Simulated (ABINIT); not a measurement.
# Ta: single-point calculation

- system: Ta (Im-3m, 1 atom in the cell)
- method: Kohn-Sham DFT of a periodic cell, LDA, PseudoDojo NC SR LDA v0.4.1 standard, no spin polarisation (ABINIT 10.8.3)

The structure derives from an entry of the Crystallography Open Database.

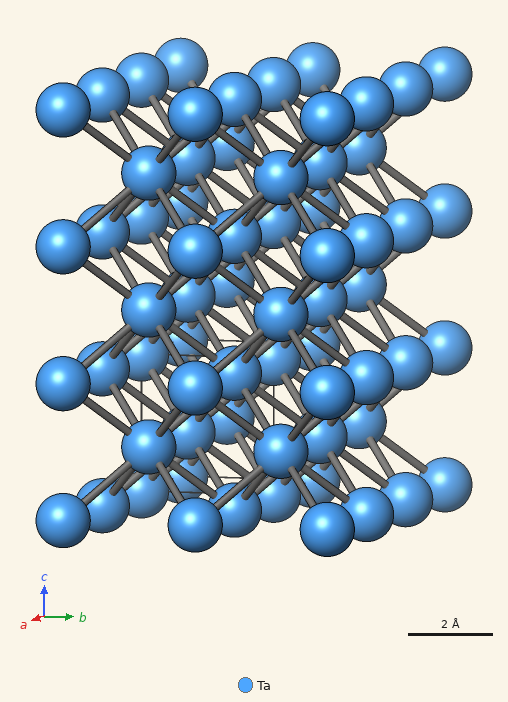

Fig. 1: The structure (ball-and-stick view of the cell 2 times as large as that of the calculation, set on its symmetry axes, repeated 3 × 2 × 3, seen slightly off an axis). An atom can appear more than once, as a periodic image.

**Input**
```
pp_dirpath "./"
pseudos "Ta.upf"

acell 3*1.0 Angstrom
rprim
    -1.6512800000     1.6512800000     1.6512800000
     1.6512800000    -1.6512800000     1.6512800000
     1.6512800000     1.6512800000    -1.6512800000
ntypat 1
znucl 73
natom 1
typat 1
xcart
     0.0000000000     0.0000000000     0.0000000000

ecut 26.0

kptopt 1
ngkpt 8 8 8
nshiftk 1
shiftk 0.0 0.0 0.0

ixc 7

nband 11
occopt 3
tsmear 0.00183747

nstep 100
tolvrs 1.0e-10

iomode 3
prtwf 0
prtden 0
prteig 0
prtebands 0
enunit 2
```

Launch command:
```bash
abinit run.abi > log 2>&1
```

**The program's output**
```
.Version 10.8.3 of ABINIT
 Symmetries : space group Im -3 m (#229); Bravais cI (body-center cubic)
================================================================================
 Values of the parameters that define the memory need of the present run
     intxc =       0    ionmov =       0      iscf =       7    lmnmax =       8
     lnmax =       8     mgfft =      27  mpssoang =       4    mqgrid =    3001
     natom =       1  nloc_mem =       1    nspden =       1   nspinor =       1
    nsppol =       1      nsym =      48    n1xccc =    2501    ntypat =       1
    occopt =       3   xclevel =       1
       mpw =         784          nfft =       19683          nkpt =          29
================================================================================
================================================================================

--------------------------------------------------------------------------------
------------- Echo of variables that govern the present computation ------------
--------------------------------------------------------------------------------
 -outvars: echo values of preprocessed input variables --------
            acell      1.8897261259E+00  1.8897261259E+00  1.8897261259E+00 Bohr
              amu      1.80947900E+02
             ecut      2.60000000E+01 Hartree
           enunit           2
              ixc           7
         kptrlatt        8    0    0      0    8    0      0    0    8
          kptrlen      4.32384585E+01
            natom           1
            nband          11
            ngfft          27      27      27
             nkpt          29
            nstep         100
             nsym          48
           ntypat           1
           occopt           3
           prtden           0
        prtebands           0
           prteig           0
            prtwf           0
            rprim     -1.6512800000E+00  1.6512800000E+00  1.6512800000E+00
                       1.6512800000E+00 -1.6512800000E+00  1.6512800000E+00
                       1.6512800000E+00  1.6512800000E+00 -1.6512800000E+00
          spgroup         229
           tolvrs      1.00000000E-10
           tsmear      1.83747000E-03 Hartree
            typat      1
            znucl       73.00000

================================================================================

 chkinp: Checking input parameters for consistency.

================================================================================
== DATASET  1 ==================================================================

--- !DatasetInfo
iteration_state: {dtset: 1, }
dimensions: {natom: 1, nkpt: 29, mband: 11, nsppol: 1, nspinor: 1, nspden: 1, mpw: 784, }
cutoff_energies: {ecut:  26.0, pawecutdg:  -1.0, }
electrons: {nelect:   1.30000000E+01, charge:   0.00000000E+00, occopt:   3.00000000E+00, tsmear:   1.83747000E-03, }
meta: {optdriver: 0, ionmov: 0, optcell: 0, iscf: 7, paral_kgb: 0, }
...

 Exchange-correlation functional for the present dataset will be:
  LDA: Perdew-Wang 92 LSD fit to Ceperley-Alder data - ixc=7
  J.P.Perdew and Y.Wang, PRB 45, 13244 (1992)

 Real(R)+Recip(G) space primitive vectors, cartesian coordinates (Bohr,Bohr^-1):
 R(1)= -3.1204670  3.1204670  3.1204670  G(1)=  0.0000000  0.1602324  0.1602324
 R(2)=  3.1204670 -3.1204670  3.1204670  G(2)=  0.1602324  0.0000000  0.1602324
 R(3)=  3.1204670  3.1204670 -3.1204670  G(3)=  0.1602324  0.1602324  0.0000000
 Unit cell volume ucvol=  1.2153987E+02 bohr^3
 Angles (23,13,12)=  1.09471221E+02  1.09471221E+02  1.09471221E+02 degrees

 getcut: wavevector=  0.0000  0.0000  0.0000  ngfft=  27  27  27
         ecut(hartree)=     26.000   => boxcut(ratio)=   2.09886

--- Pseudopotential description ------------------------------------------------
- pspini: atom type   1  psp file is ./Ta.upf
12 -1012 3 -1 1432                            pspcod,pspxc,lmax,lloc,mmax
     nproj     2     2     2     2

   2.81487208E+02                                ecore*ucvol(ha*bohr**3)
--------------------------------------------------------------------------------

================================================================================

--- !BeginCycle
iteration_state: {dtset: 1, }
solver: {iscf: 7, nstep: 100, nline: 4, wfoptalg: 0, }
tolerances: {tolvrs: 1.00E-10, }
...

     iter   Etot(hartree)      deltaE(h)  residm     vres2
 ETOT  1  -65.145078533831    -6.515E+01 1.450E-01 1.282E+01
 ETOT  2  -65.163783786782    -1.871E-02 3.670E-03 8.046E-01
 ETOT  3  -65.164006694542    -2.229E-04 1.288E-03 2.386E-04
 ETOT  4  -65.164006803521    -1.090E-07 4.413E-04 5.357E-06
 ETOT  5  -65.164006804729    -1.208E-09 4.620E-04 5.859E-09
 ETOT  6  -65.164006804730    -9.521E-13 1.242E-04 7.313E-11

 At SCF step    6       vres2   =  7.31E-11 < tolvrs=  1.00E-10 =>converged.

 Cartesian components of stress tensor (hartree/bohr^3)
  sigma(1 1)=  4.14561678E-04  sigma(3 2)=  0.00000000E+00
  sigma(2 2)=  4.14561678E-04  sigma(3 1)=  0.00000000E+00
  sigma(3 3)=  4.14561678E-04  sigma(2 1)=  0.00000000E+00

--- !ResultsGS
iteration_state: {dtset: 1, }
comment   : Summary of ground state results
lattice_vectors:
- [ -3.1204670,   3.1204670,   3.1204670, ]
- [  3.1204670,  -3.1204670,   3.1204670, ]
- [  3.1204670,   3.1204670,  -3.1204670, ]
lattice_lengths: [   5.40481,    5.40481,    5.40481, ]
lattice_angles: [109.471, 109.471, 109.471, ] # degrees, (23, 13, 12)
lattice_volume:   1.2153987E+02
convergence: {deltae: -9.521E-13, res2:  7.313E-11, residm:  1.242E-04, diffor: null, }
etotal    :  -6.51640068E+01
entropy   :   0.00000000E+00
fermie    :   4.86633713E-01
cartesian_stress_tensor: # hartree/bohr^3
- [  4.14561678E-04,   0.00000000E+00,   0.00000000E+00, ]
- [  0.00000000E+00,   4.14561678E-04,   0.00000000E+00, ]
- [  0.00000000E+00,   0.00000000E+00,   4.14561678E-04, ]
pressure_GPa:  -1.2197E+01
xred      :
- [  0.0000E+00,   0.0000E+00,   0.0000E+00, Ta]
cartesian_forces: # hartree/bohr
- [  0.00000000E+00,   0.00000000E+00,   0.00000000E+00, ]
force_length_stats: {min:   0.00000000E+00, max:   0.00000000E+00, mean:   0.00000000E+00, }
...

 Integrated electronic density in atomic spheres:
 ------------------------------------------------
 Atom  Sphere_radius  Integrated_density
    1        2.00000          9.32487121
================================================================================

 ----iterations are completed or convergence reached----

 Mean square residual over all n,k,spin=   11.126E-07; max=  12.421E-05
 reduced coordinates (array xred) for    1 atoms
       0.000000000000      0.000000000000      0.000000000000
 rms dE/dt=  8.5880E-31; max dE/dt=  1.0518E-30; dE/dt below (all hartree)
    1       0.000000000000      0.000000000000      0.000000000000

 cartesian coordinates (angstrom) at end:
    1      0.00000000000000     0.00000000000000     0.00000000000000

 cartesian forces (hartree/bohr) at end:
    1      0.00000000000000     0.00000000000000     0.00000000000000
 frms,max,avg= 0.0000000E+00 0.0000000E+00   0.000E+00  0.000E+00  0.000E+00 h/b

 cartesian forces (eV/Angstrom) at end:
    1      0.00000000000000     0.00000000000000     0.00000000000000
 frms,max,avg= 0.0000000E+00 0.0000000E+00   0.000E+00  0.000E+00  0.000E+00 e/A
 length scales=  1.889726125908  1.889726125908  1.889726125908 bohr
              =  1.000000000000  1.000000000000  1.000000000000 angstroms
 Fermi (or HOMO) energy (hartree) =   0.48663   Average Vxc (hartree)=  -0.49134
 Eigenvalues (hartree) for nkpt=  29  k points:
 kpt#   1, nband= 11, wtk=  0.00195, kpt=  0.0000  0.0000  0.0000 (reduced coord)
  -1.97924   -0.72626   -0.72626   -0.72626    0.19712    0.51225    0.51225    0.51225
   0.63193    0.63193    1.02642
      occupation numbers for kpt#   1
   2.00000    2.00000    2.00000    2.00000    2.00000    0.00000    0.00000    0.00000
   0.00000    0.00000    0.00000
 prteigrs : prtvol=0 or 1, do not print more k-points.

 Fermi (or HOMO) energy (eV) =  13.24198   Average Vxc (eV)= -13.37015
 Eigenvalues (   eV  ) for nkpt=  29  k points:
 kpt#   1, nband= 11, wtk=  0.00195, kpt=  0.0000  0.0000  0.0000 (reduced coord)
 -53.85780  -19.76259  -19.76259  -19.76259    5.36381   13.93901   13.93901   13.93901
  17.19582   17.19582   27.93026
 prteigrs : prtvol=0 or 1, do not print more k-points.

--- !EnergyTerms
iteration_state     : {dtset: 1, }
comment             : Components of total free energy in Hartree
kinetic             :  1.71676266258696E+01
hartree             :  7.35575514600035E+00
xc                  : -1.46943838651999E+01
Ewald energy        : -4.92739116777256E+01
psp_core            :  2.31600720919426E+00
local_psp           : -3.25051478940632E+01
non_local_psp       :  4.47030663881352E+00
internal            : -6.51637478171111E+01
'-kT*entropy'       : -2.58987619086635E-04
total_energy        : -6.51640068047301E+01
total_energy_eV     : -1.77320295849925E+03
band_energy         : -6.37318583652252E+00
...

 Cartesian components of stress tensor (hartree/bohr^3)
  sigma(1 1)=  4.14561678E-04  sigma(3 2)=  0.00000000E+00
  sigma(2 2)=  4.14561678E-04  sigma(3 1)=  0.00000000E+00
  sigma(3 3)=  4.14561678E-04  sigma(2 1)=  0.00000000E+00

-Cartesian components of stress tensor (GPa)         [Pressure= -1.2197E+01 GPa]
- sigma(1 1)=  1.21968257E+01  sigma(3 2)=  0.00000000E+00
- sigma(2 2)=  1.21968257E+01  sigma(3 1)=  0.00000000E+00
- sigma(3 3)=  1.21968257E+01  sigma(2 1)=  0.00000000E+00

== END DATASET(S) ==============================================================
================================================================================

 -outvars: echo values of variables after computation  --------
            acell      1.8897261259E+00  1.8897261259E+00  1.8897261259E+00 Bohr
           etotal     -6.5164006805E+01
            fcart      0.0000000000E+00  0.0000000000E+00  0.0000000000E+00
            rprim     -1.6512800000E+00  1.6512800000E+00  1.6512800000E+00
                       1.6512800000E+00 -1.6512800000E+00  1.6512800000E+00
                       1.6512800000E+00  1.6512800000E+00 -1.6512800000E+00
           strten      4.1456167842E-04  4.1456167842E-04  4.1456167842E-04
                       0.0000000000E+00  0.0000000000E+00  0.0000000000E+00
 Calculation completed.
```

**Results in brief**

| quantity | value |
| --- | --- |
| outcome | converged |
| space group (tolerance 0.01 Å) | Im-3m (229) |
| electrons treated | 13 |
| free energy | −1773.2030 eV |
| Fermi energy | 13.242 eV |
| gap on the k-point mesh | none (metallic) |
| pressure | −12.20 GPa |
| largest force (length of the vector) | under 0.001 eV/Å |
| hardware | 1 thread of Arm Neoverse V1, 112 GiB of memory available, shared host |
| wall time | 6.3 s |
| peak memory | 0.06 GiB |

**Notes**

Spin–orbit coupling is left out, which matters for Ta. The cell is under a tension of 12.2 GPa at this level, so it is not at its equilibrium volume.
